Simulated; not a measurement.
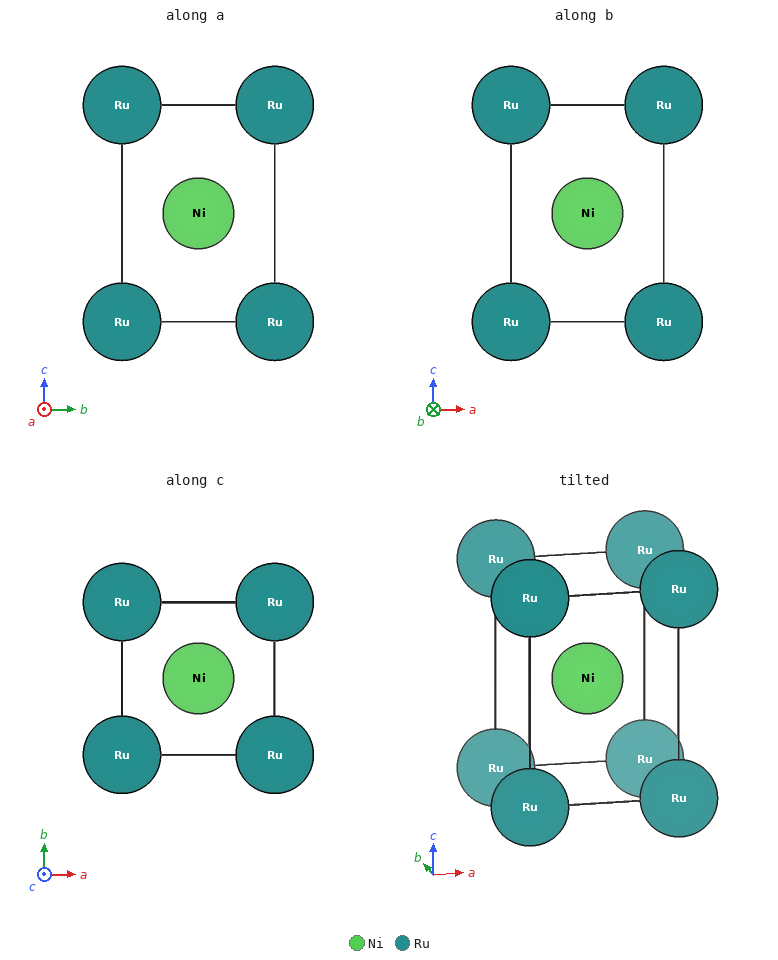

A spheres-only rendering, viewed along the a axis, along the b axis, along the c axis and slightly off an axis. The conventional unit cell is outlined; an atom on or near a face, edge or corner is repeated at each equivalent position.

Lattice parameters: a = 2.5948 Å, b = 2.5948 Å, c = 3.6822 Å, α = 90.000°, β = 90.000°, γ = 90.000°.

**Reconstruct the structure as a CIF in P1 with every atom of the cell.**

```cif
data_structure
_symmetry_space_group_name_H-M 'P 1'
_symmetry_Int_Tables_number 1
_cell_length_a 2.5948
_cell_length_b 2.5948
_cell_length_c 3.6822
_cell_angle_alpha 90.000
_cell_angle_beta 90.000
_cell_angle_gamma 90.000
_cell_volume 24.79
loop_
_atom_site_label
_atom_site_type_symbol
_atom_site_fract_x
_atom_site_fract_y
_atom_site_fract_z
_atom_site_occupancy
Ni1 Ni 0.5000 0.5000 0.5000 1
Ru1 Ru 0.0000 0.0000 0.0000 1
```

The initial geometry was a structure type filled with these elements by a generator (whether the compound takes this form wasn't checked). Cell shown after relaxation with DFT PBE, scalar-relativistic, plane waves, PAW.

Run time: the PBE cell relaxation behind this (2 atoms in its input) took 94 s of wall time on one thread of Intel Xeon Platinum 8223CL (Skylake/Cascade Lake), with a peak memory of 0.67 GiB. The host was shared with other jobs. The program was a development build.
